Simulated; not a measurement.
# Rb_Al in Al2O3 (R-3c): charge-transition levels and formation energies, part 2 of 2

Charge states of Rb_Al in Al2O3 (R-3c), set against the band edges. Model: a cell of 80 host atoms with 1 Al taken out and 1 Rb put in.

Place-levels on PBEsol runs: charge-transition levels and formation energies with image-charge correction and potential alignment at the atomic sites; PAW set soft_1.

So far: Starting point; What was run first.

### 3. place-levels, PBEsol

A charged cell interacts with its images and the background, and its potential has another zero than the host's. place-levels removes the first by a point-charge model, screened by the static dielectric constant since the ions have relaxed around the charge, and the second by comparing potentials at atoms far from the defect.

The host is a run of the defect-free crystal in the same cutoffs, grids and k-points, so that basis and sampling errors cancel in part in the differences. The host is run in a cell of 10 atoms on a matching mesh. Its band edges are searched through the zone by a band path, so the gap is smaller than, or equal to, that on the mesh. Chemical potentials are energies per atom of Al (fcc) and Rb (bcc), run with the same functional and cutoff.

Input file levels.point.yaml:

```yaml
host:
  run: host.point.run
states: [qm2.point.run, qm1_M1.point.run, q0.point.run, q0_M2.point.run, qp1_M1.point.run, qp1_M3.point.run]
geometry_from:
  qm2.point.run: qm2.relax.run
  qm1_M1.point.run: qm1_M1.relax.run
  q0.point.run: q0.relax.run
  q0_M2.point.run: q0_M2.relax.run
  qp1_M1.point.run: qp1_M1.relax.run
  qp1_M3.point.run: qp1_M3.relax.run
  host.point.run: host.relax.run
chemical_potentials:
  Al:
    energy: -524.554572
    dataset: <sha256 of the dataset>
  Rb:
    energy: -3217.00548
    dataset: <sha256 of the dataset>
epsilon: [3.29, 3.29, 3.26]
static_epsilon: [9.66, 9.66, 11.75]
vertical:
  - { from: qm2.point.run, to: qm2.point_neutral.run }
  - { from: qm1_M1.point.run, to: qm1_M1.point_neutral.run }
  - { from: qp1_M1.point.run, to: qp1_M1.point_neutral.run }
  - { from: qp1_M3.point.run, to: qp1_M3.point_neutral.run }
```

Launch:

```bash
dft place-levels levels.point.yaml -- --threads 4 --pin off --max-ram 7536MiB
```

The program printed:

```text
[... repeated set-up lines and file paths are left out, and long positions are rounded to six places ...]
(+1/0) 0.370 eV above the valence edge, 5.668 eV under the conduction edge
(0/-1) 1.291 eV above the valence edge, 4.747 eV under the conduction edge
(-1/-2) 2.079 eV above the valence edge, 3.959 eV under the conduction edge
formation energy of charge +1: +11.987 eV with the Fermi level at the valence edge
formation energy of charge 0: +12.356 eV with the Fermi level at the valence edge
formation energy of charge -1: +13.648 eV with the Fermi level at the valence edge
formation energy of charge -2: +15.727 eV with the Fermi level at the valence edge
vertical -2 to 0: no energy, since no alignment is typed
  the change from vertical[0].from (qm2.point.run) to vertical[0].to (qm2.point_neutral.run): by its potential at epsilon [3.29, 3.29, 3.26] it stands at 0.497 0.496 0.497, with an rms radius of about 3.5 Å (2.0 2.0 2.0 Å across the planes of the cell's [...]
vertical -1 to 0: no energy, since no alignment is typed
  the change from vertical[1].from (qm1_M1.point.run) to vertical[1].to (qm1_M1.point_neutral.run): by its potential at epsilon [3.29, 3.29, 3.26] it stands at 0.476 0.508 0.512, with an rms radius of about 3.5 Å (2.0 2.0 2.1 Å across the planes of the cell's [...]
vertical +1 to 0: no energy, since no alignment is typed
  the change from vertical[2].from (qp1_M1.point.run) to vertical[2].to (qp1_M1.point_neutral.run): by its potential at epsilon [3.29, 3.29, 3.26] it stands at 0.480 0.473 0.488, with an rms radius of about 3.4 Å (2.0 1.9 2.0 Å across the planes of the cell's [...]
vertical +1 to 0: no energy, since no alignment is typed
  the change from vertical[3].from (qp1_M3.point.run) to vertical[3].to (qp1_M3.point_neutral.run): by its potential at epsilon [3.29, 3.29, 3.26] it stands at 0.448 0.447 0.449, with an rms radius of about 3.4 Å (1.9 1.9 1.9 Å across the planes of the cell's [...]
  edges by pbesol, gap 6.038 eV; the host is sampled to repeats of 19.09 Å
  the defect's cells are sampled to repeats of 19.09 Å, like sampling
  charge +1: -46519.1328 eV with its correction of +0.353 eV, at epsilon [9.66, 9.66, 11.75], aligned at sites: +0.1245 eV, mean over 29 atomic sites at or beyond 4.77 Å from the defect at [0.4260, 0.4260, 0.4260], with +0.001716 for the charge's moments and [...]
  charge 0: +0.000 eV for its dipole among its images, +0.000 omitted
  charge -1: -46502.4614 eV with its correction of +0.061 eV, at epsilon [9.66, 9.66, 11.75], aligned at sites: +0.1678 eV, mean over 29 atomic sites at or beyond 4.77 Å from the defect at [0.4260, 0.4260, 0.4260], with +0.000000 for the charge's moments and [...]
  states[1] (qm1_M1.point.run): levels filled in part (TS 0.003 eV): its energy is of no whole electron's
  charge -2: -46492.8770 eV with its correction of +0.547 eV, at epsilon [9.66, 9.66, 11.75], aligned at sites: +0.1839 eV, mean over 29 atomic sites at or beyond 4.77 Å from the defect at [0.4260, 0.4260, 0.4260], with +0.000000 for the charge's moments and [...]
  charge +1: states[5] (qp1_M3.point.run) stands 0.078 eV higher, with a moment of 3.00 μB against 1.00
  charge 0: states[2] (q0.point.run) stands 0.224 eV higher, with a moment of 0.00 μB against 2.00
  states[2] (q0.point.run): levels filled in part (TS 0.007 eV): its energy is of no whole electron's
  of states[4] (qp1_M1.point.run): it parts from the run at its places by a charge that spreads by about 2 Å along one vector (1.4 Å or more is wide), by its potential at epsilon [3.29, 3.29, 3.26], taken for that of held ions (one typed too small widens it), [...]
  of states[3] (q0_M2.point.run): its alignment with the host at atomic sites is doubtful: the mean over the far sites moves by -0.0982 eV from their farther parts to their nearer, more than 0.05 eV. [...]
  of states[1] (qm1_M1.point.run): it parts from the run at its places by a charge that spreads by about 2.1 Å along one vector (1.4 Å or more is wide), by its potential at epsilon [3.29, 3.29, 3.26], taken for that of held ions (one typed too small widens [...]
  of states[0] (qm2.point.run): it parts from the run at its places by a charge that spreads by about 2 Å along one vector (1.4 Å or more is wide), by its potential at epsilon [3.29, 3.29, 3.26], taken for that of held ions (one typed too small widens it), [...]
  of states[5] (qp1_M3.point.run): it parts from the run at its places by a charge that spreads by about 1.9 Å along one vector (1.4 Å or more is wide), by its potential at epsilon [3.29, 3.29, 3.26], taken for that of held ions (one typed too small widens [...]
  of states[2] (q0.point.run): its alignment with the host at atomic sites is doubtful: the mean over the far sites moves by -0.0952 eV from their farther parts to their nearer, more than 0.05 eV. [...]
  of vertical[0].from (qm2.point.run): its displacements don't fall off away from the defect: farther atoms stand 0.025 Å off the host's places. [...]
  vertical[0].to (qm2.point_neutral.run): levels filled in part (TS 0.010 eV): its energy is of no whole electron's
  of vertical[0].to (qm2.point_neutral.run): its displacements don't fall off away from the defect: farther atoms stand 0.025 Å off the host's places. [...]
  vertical[1].from (qm1_M1.point.run): levels filled in part (TS 0.003 eV): its energy is of no whole electron's
  of vertical[1].from (qm1_M1.point.run): its displacements don't fall off away from the defect: farther atoms stand 0.024 Å off the host's places. [...]
  vertical[1].to (qm1_M1.point_neutral.run): levels filled in part (TS 0.003 eV): its energy is of no whole electron's
  of vertical[1].to (qm1_M1.point_neutral.run): its displacements don't fall off away from the defect: farther atoms stand 0.024 Å off the host's places. [...]
  of vertical[2].from (qp1_M1.point.run): its displacements don't fall off away from the defect: farther atoms stand 0.021 Å off the host's places. [...]
  vertical[2].to (qp1_M1.point_neutral.run): levels filled in part (TS 0.004 eV): its energy is of no whole electron's
  of vertical[2].to (qp1_M1.point_neutral.run): its displacements don't fall off away from the defect: farther atoms stand 0.021 Å off the host's places. [...]
  of vertical[3].from (qp1_M3.point.run): its displacements don't fall off away from the defect: farther atoms stand 0.021 Å off the host's places. [...]
  vertical[3].to (qp1_M3.point_neutral.run): levels filled in part (TS 0.010 eV): its energy is of no whole electron's
  of vertical[3].to (qp1_M3.point_neutral.run): its displacements don't fall off away from the defect: farther atoms stand 0.021 Å off the host's places. [...]
```

The job ended after 0.52 s (4 threads of Arm Neoverse V2, shared host).

Levels between the charges placed, in eV above the valence top:

```
        gap (eV)  (+1/0)  (0/−1)  (−1/−2)
PBEsol      6.04    0.37    1.29     2.08
```

Corrections by state:

```
charge  moment (μB)  image terms and alignment (eV)  band filling (eV)                                ε used  over the lowest of its charge, as the program ranks them, band filling apart (eV)
    +1          1.0                           0.353                  -  principal values (9.66, 9.66, 11.75)                                                                              0.000
     0          2.0                           0.000                  -                                     -                                                                              0.000
    −1          1.0                           0.061                  -  principal values (9.66, 9.66, 11.75)                                                                              0.000
    −2          0.0                           0.547                  -  principal values (9.66, 9.66, 11.75)                                                                              0.000
    +1          3.0                           0.355                  -  principal values (9.66, 9.66, 11.75)                                                                              0.078
     0          0.0                           0.000                  -                                     -                                                                              0.224
```

The charged structures listed were also run neutral, and place-levels reads from each pair, by the potential or the spins, how wide the charge is by which they differ; that can be the carrier of either run.

```
charge  rms radius (Å)  spread where it is widest against the cell (Å)  wide from (Å)  reading
    +1             3.4                                            2.05           1.36     wide
    −1             3.5                                            2.07           1.36     wide
    −2             3.5                                            2.03           1.36     wide
```

The neutral runs of these pairs need not share the spin of the lowest neutral state, and very wide values only mean spread over the cell.

From the program's caveats on the states, each cut to its opening words:

- charge +1 (1 μB), −2: it parts from the run at its places by a charge that spreads by about 2 Å along one vector (1.4 Å or more is wide), by its potential at epsilon [3.29, 3.29, [...]
- charge +1 (1 μB): its alignment with the host at atomic sites is doubtful: the mean over the far sites moves by -0.0820 eV from their farther parts to their nearer, more than [...]
- charge +1 (1 μB): the far atoms show a dipole or second moment of the defect's charge, for which the correction takes or leaves out 0.222 eV: further moments aren't read, and [...]
- charge +1 (1 μB), +1 (3 μB): its displacements don't fall off away from the defect: farther atoms stand 0.021 Å off the host's places
- charge 0 (2 μB): its alignment with the host at atomic sites is doubtful: the mean over the far sites moves by -0.0982 eV from their farther parts to their nearer, more than [...]
- charge 0 (2 μB): its displacements don't fall off away from the defect: farther atoms stand 0.023 Å off the host's places
- charge −1 (1 μB): it parts from the run at its places by a charge that spreads by about 2.1 Å along one vector (1.4 Å or more is wide), by its potential at epsilon [3.29, 3.29, [...]
- charge −1 (1 μB): its alignment with the host at atomic sites is doubtful: the mean over the far sites moves by -0.1121 eV from their farther parts to their nearer, more than [...]
- charge −1 (1 μB): its displacements don't fall off away from the defect: farther atoms stand 0.024 Å off the host's places
- charge −2: its alignment with the host at atomic sites is doubtful: the mean over the far sites moves by -0.1265 eV from their farther parts to their nearer, more than [...]
- charge −2: its displacements don't fall off away from the defect: farther atoms stand 0.025 Å off the host's places
- charge +1 (3 μB): it parts from the run at its places by a charge that spreads by about 1.9 Å along one vector (1.4 Å or more is wide), by its potential at epsilon [3.29, 3.29, [...]
- charge +1 (3 μB): its alignment with the host at atomic sites is doubtful: the mean over the far sites moves by -0.0880 eV from their farther parts to their nearer, more than [...]
- charge +1 (3 μB): the host's ions (past the first shell or, of a walk that freed a part, those that it held) aren't shown at rest: they stand up to 0.114 Å off their sites, 1.12 [...]

Chemical potentials of the elements' reference phases, run alike. Formation energy by charge state (elemental references; gap 6.04 eV):

```
charge  at valence top (eV)  at conduction bottom (eV)  correction included (eV)
    +1                11.99                      18.02                      0.35
     0                12.36                      12.36                      0.00
    −1                13.65                       7.61                      0.06
    −2                15.73                       3.65                      0.55
```

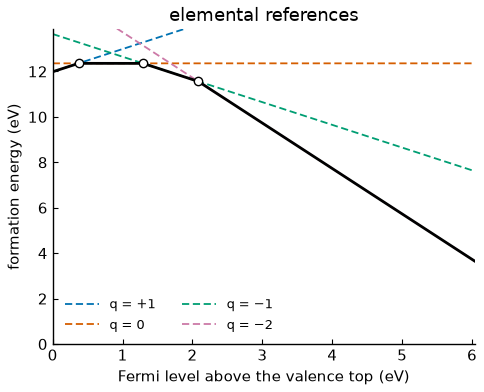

Formation energy against Fermi level; the thick line follows the lowest charge state and circles mark the transition levels.

The charge transition levels (eV, zero at the valence-band top of the host):

```
       conduction bottom  valence top
Rb_Al               6.04         0.00
```

```
         level  energy (eV)
Rb_Al   (+1/0)         0.37
Rb_Al   (0/−1)         1.29
Rb_Al  (−1/−2)         2.08
```

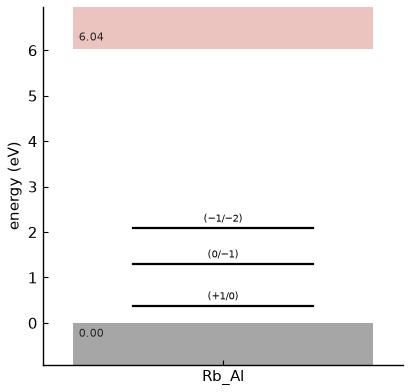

Charge transition levels. Shaded: valence and conduction bands.

### 4. Effect of the sampling

The relaxations' own energies give the levels at their sampling, for comparison.

Input file levels.relax_mesh.yaml:

```yaml
host:
  run: host.relax.run
states: [qm2.relax.run, qm1_M1.relax.run, q0.relax.run, q0_M2.relax.run, qp1_M1.relax.run, qp1_M3.relax.run]
chemical_potentials:
  Al:
    energy: -524.554572
    dataset: <sha256 of the dataset>
  Rb:
    energy: -3217.00548
    dataset: <sha256 of the dataset>
```

Launch:

```bash
dft place-levels levels.relax_mesh.yaml -- --threads 4 --pin off --max-ram 7536MiB
```

The program printed:

```text
(+1/0) 0.357 eV above the valence edge, 5.679 eV under the conduction edge
(0/-1) 1.435 eV above the valence edge, 4.602 eV under the conduction edge
(-1/-2) 2.190 eV above the valence edge, 3.847 eV under the conduction edge
formation energy of charge +1: +11.719 eV with the Fermi level at the valence edge
formation energy of charge 0: +12.076 eV with the Fermi level at the valence edge
formation energy of charge -1: +13.511 eV with the Fermi level at the valence edge
formation energy of charge -2: +15.700 eV with the Fermi level at the valence edge
  edges by pbesol, gap 6.036 eV; the host is sampled to repeats of 9.55 Å
[... the lines on each state left out ...]
```

The job ended after 0.16 s (4 threads).

Levels between neighbouring charges, in eV above the valence top:

```
                        gap (eV)  (+1/0)  (0/−1)  (−1/−2)
one point at (¼, ¼, ¼)      6.04    0.36    1.43     2.19
  a 2×2×2 shifted mesh      6.04    0.37    1.29     2.08
```

Going from one point at (¼, ¼, ¼) to a 2×2×2 shifted mesh moves the levels that carry no band-filling term by up to 0.14 eV and formation energies against the elements by up to 0.28 eV.

### 5. Results

| Quantity | Value |
| --- | --- |
| gap of the host | 6.04 eV (PBEsol) |
| level (plus 1/0) | 0.37 eV above the valence top |
| level (0/minus 1) | 1.29 eV above the valence top |
| level (minus 1/minus 2) | 2.08 eV above the valence top |
| lowest of the charges placed, just above the valence top (0.02 eV) | +1 |
| lowest of the charges placed, just below the conduction bottom (0.02 eV) | −2 |
| lowest formation energy at mid-gap of the charges run, elemental references | 9.69 eV |

What this shows: Of the charges placed (−2, −1, 0 and +1), the lowest changes at 0.37 eV (+1/0), 1.29 eV (0/−1) and 2.08 eV (−1/−2) above the valence top, in a gap of 6.04 eV. Charges above +1 and below −2 were not placed, so these runs say nothing of levels that involve them. States placed: +1 at 1 μB and 3 μB; 0 at 2 μB and 0 μB; −1 at 1 μB; −2 at 0 μB. Other spin states or structures, where not listed, weren't placed. Rb is taken at its element; compounds, which aren't counted here, bound the chemical potentials and would shift these formation energies. Going from one point at (¼, ¼, ¼) to a 2×2×2 shifted mesh moves the levels that carry no band-filling term by up to 0.14 eV and formation energies against the elements by up to 0.28 eV. The program doubts the alignment of potentials for at least one state, a sign that the cell is small. What this leaves open: PBEsol makes the gap too small and tends to spread out bound carriers; where a gas molecule sets a chemical potential or the host's formation energy, its binding is uncorrected; force components of up to 0.52 eV/Å remain in a run at the final settings.

Calculation against experiment:

```
                                                                                                 quantity  measured           PBEsol
band gap (least gap of the host; the measured gap is an optical one, which needn't be the least gap) (eV)       8.7  6.04 (-2.66 eV)
```

Measured values from pmc:5906618 (2018).

How well it matches: The band gap is off by -2.66 eV: a clear miss. Local and semilocal functionals usually give gaps below the measured ones. An optical gap can lie under the band gap by the exciton's binding. Zero-point and thermal motion shift the measured gap.

[Logs are printed without paths, hosts, clocks, repeated set-up lines and the standing remarks that a program may print on its own settings, such as how far it seeks lower states.]

[Hosts, paths, dates, database ids (printed as entryN), source tags and the programs' standing remarks are cut or masked in the printed files.]

[Where a table of states has a column of steps, it counts the stored structures, which are thinned; the runs took as many ionic steps or more.]

[A defect's name tells the site on which it was built; relaxed atoms can leave that site.]

[For some hosts the program warned that the k-mesh of the response run may be too coarse for force constants and the static dielectric constant; such warnings are not shown here.]
